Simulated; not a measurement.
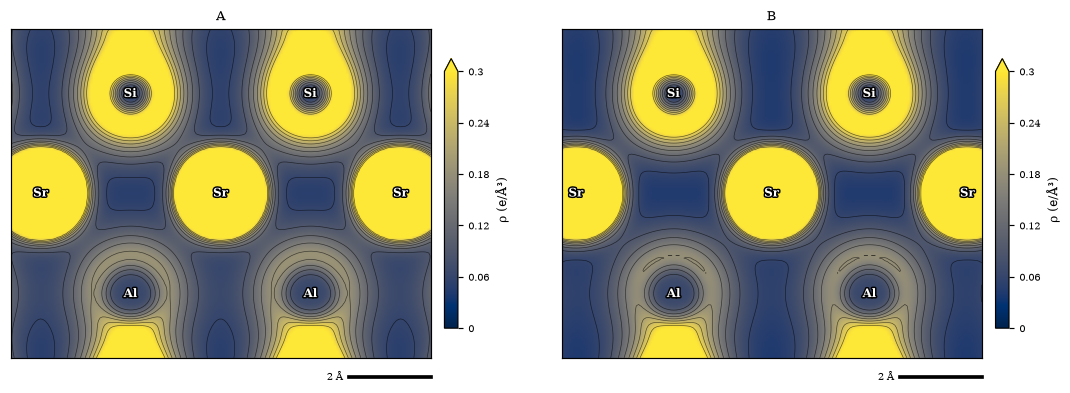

SrAlSi. The valence pseudo-density of two cells that differ in size and shape, on the (110) plane of each (indices in the axes of the calculation cell), at one length scale and on one colour scale; one has 22.9 and the other 24.9 Å³ an atom.

Theory: DFT PBEsol, scalar-relativistic, plane waves, PAW.

The larger cell:

```
Sr Al Si
1.0
     4.24182    0.00000    0.00000
    -2.12091    3.67353    0.00000
     0.00000    0.00000    4.79040
Sr Al Si
1 1 1
Direct
  0.00000 0.00000 0.00000
  0.66667 0.33333 0.50000
  0.33333 0.66667 0.50000
```

The smaller cell: a = 4.242 Å, b = 4.242 Å, c = 4.404 Å, α = 90.00°, β = 90.00°, γ = 120.00°.

### Which panel shows the smaller cell, and what does the compression change?

Panel A is the smaller cell, by 8 % in volume. From the larger cell to the smaller, Sr–Al goes from 3.43 to 3.29 Å, and the density at its midpoint from 0.09 to 0.1 e/Å³; Sr–Si goes from 3.43 to 3.29 Å, and the density at its midpoint from 0.1 to 0.12 e/Å³; the pressure goes from −1.2 to 2.3 GPa.

Cost: of two timed runs behind this (PBEsol single point; inputs of 3 atoms), the shorter took 22 s of wall time and the longer 24 s, on one thread of Arm Neoverse N1. The hosts were shared, so the times are rough. The program was a development build.
